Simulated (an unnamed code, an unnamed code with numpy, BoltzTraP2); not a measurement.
# MgTe: Seebeck coefficient, 600 K against p-type doping, fitted and tested on a withheld row

System: MgTe, 2 Mg and 2 Te in the cell, space group P6_3/mmc. Cell as run: a = 4.137, b = 4.137, c = 6.742 Å, angles 90.0, 90.0, 120.0°, 4 atoms. From the study “MgTe: band edges, effective masses and transport”.

Method: DFT LDA, scalar-relativistic, plane waves, PAW (unnamed code). Settings shared by all rows: cutoff 420 eV. Semilocal functionals usually give gaps that are too small, and light masses that are too light along with them. Spin–orbit coupling is left out, which can shift and split bands of the heavier elements. If the crystal is layered, the relaxed spacing and all that follows from it lack the dispersion forces that bind the layers.

Boltzmann transport in rigid bands with a constant relaxation time, without phonon drag. Mean of the diagonal.

Results; the value marked ? is withheld:

```tsv
p-type doping (cm⁻³)	Seebeck coefficient, 600 K (μV/K)
1.000e17	533.1
1.000e18	659.4
3.000e18	569.2
1.000e19	467.1
3.000e19	?
1.000e20	281.1
3.000e20	204.1
1.000e21	129.7
```

**Question.** Fit the rows given and predict the Seebeck coefficient, 600 K at p-type doping = 3.000e19 cm⁻³.

**Law.** For a non-degenerate semiconductor the Seebeck coefficient moves by (k/e) ln 10 = 198 μV/K for each decade of carriers, a straight line in log10 n. Only rows with |S| over 200 μV/K (a picked bound, near the onset of degeneracy) and past any maximum of |S| are used. In symbols, S = c0 + c1 log10 n, with Seebeck coefficient, 600 K in μV/K.

**Fit.** Least squares on 4 rows: the means are 19.4885 for log10 n and 380.375 for the value; the sums about the means are Sxx = 2.50053 and Sxy = -458.389. So c1 = Sxy/Sxx = -183.317 and c0 = 380.375 − c1 × 19.4885 = 3952.94.

```tsv
p-type doping (cm⁻³)	log10 n	computed	fit	computed − fit
3.000e18	18.477	569.2	565.79	3.41
1.000e19	19	467.1	469.92	-2.82
1.000e20	20	281.1	286.60	-5.50
3.000e20	20.477	204.1	199.16	4.94
```

The slope is -183 μV/K a decade, 92 % of the non-degenerate 198.

**Prediction.** At p-type doping = 3.000e19 cm⁻³, log10 n = 19.477, so the law predicts 382.47 μV/K. The computed value is 375.6 μV/K, 6.87 below the prediction (1.8 % of it). The row lies between fitted rows, so this is an interpolation. The miss is 1.6 times the rms residual of the fit, 4.31.

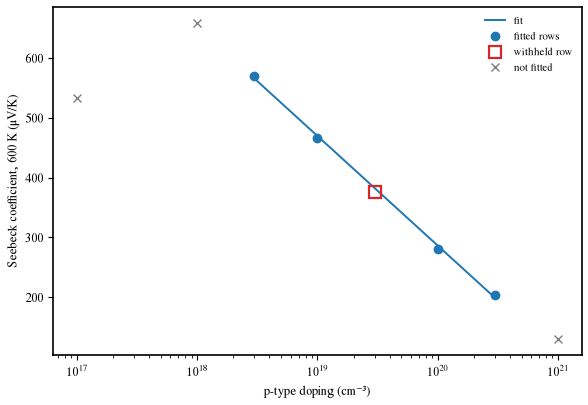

The rows, the fitted law and the withheld row.

Wall times in the study that this comes from, which may hold more runs than are used here (unnamed code, LDA, MgTe, 4 atoms, cutoff 420 eV), all on 2 threads of Arm Neoverse V1, shared host:

| run | k-mesh | dense mesh | runs | wall time |
| --- | --- | --- | --- | --- |
| SCF | 6×6×4 | – | 1 | 2 s |
| cell relaxation | 9×9×4 | – | 2 | 13 to 19 s each |
| SCF, dense-mesh levels and bands, from a saved state | 9×9×4 | 18×18×10 | 1 | 20 s |
| SCF and states at listed k-points, from a saved state | 9×9×4 | – | 3 | 4.4 to 13 s each |

[Launcher and loader lines and one remark on files are left out of these logs.]

[Logs are printed without paths, hosts, clocks, repeated set-up lines and the standing remarks that a program may print on its own settings, such as how far it seeks lower states.]

[Hosts, paths, dates, database ids (printed as entryN), source tags and the programs' standing remarks are cut or masked in the printed files.]
